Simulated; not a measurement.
**KTaO3 (Pm-3m): how ε∞ follows the gap**

The empty bands of KTaO3 (Pm-3m) are shifted up rigidly by Δ, and ε∞ is computed for each shift.

Cell: a, b, c = 3.988, 3.988, 3.988 Å (primitive vectors), 5 atoms.

Method: PBE, independent particles, k-mesh 6×6×6 with interpolation inside its cells, Gaussian parameter 0.1 eV.

Launch of the response step: `dft run input.yaml --threads 4 --pin off --max-ram 8192MiB --backend cpu --events-out ev --progress --plain --runs-dir out`. The series took 42 s in all, on 4 threads of Intel(R) Xeon(R) Platinum 8488C (Sapphire Rapids) (shared host).

| Δ (eV) | ε∞ |
| --- | --- |
| 0.00 | 5.460 |
| 0.40 | 5.200 |
| 0.80 | 4.974 |
| 1.20 | 4.777 |
| 1.60 | 4.602 |
| 2.00 | ? |

With one effective transition at E₀ and fixed dipole strength, ε∞ − 1 = A/(E₀ + Δ), so 1/(ε∞ − 1) is linear in Δ.

Working, on the rows shown:

| x = Δ (eV) | y = 1/(ε∞ − 1) |
| --- | --- |
| 0 | 0.224215 |
| 0.4 | 0.238095 |
| 0.8 | 0.251636 |
| 1.2 | 0.26476 |
| 1.6 | 0.277624 |

Means: x̄ = 0.8, ȳ = 0.25127. Σ(x − x̄)(y − ȳ) = 0.05339, Σ(x − x̄)² = 1.6. Slope = 0.05339 / 1.6 = 0.03337; intercept = ȳ − slope · x̄ = 0.22457. Turned back into ε∞, the line misses the rows shown by at most 0.007.

Question: What does the fit predict for the withheld row, and how well does it do?

Answer: At x = 2 the line gives y = 0.29131, that is 4.433. The run gave 4.445, so the extrapolation is off by 0.012, 1.2 % of the range in the table.

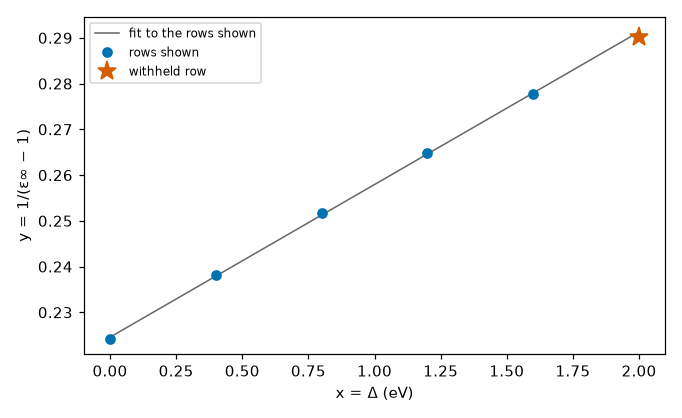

Refitted with all rows, the slope is 0.033 and the intercept 0.22477. These give E₀ = intercept/slope = 6.8 eV, far above the least direct gap of 2.83 eV: most of the screening comes from transitions well over the edge. Over the first step ε∞ falls by 12 % per eV. Excitons are left out and so are local fields; PBE gaps are as a rule too small. Spin-orbit coupling is left out.
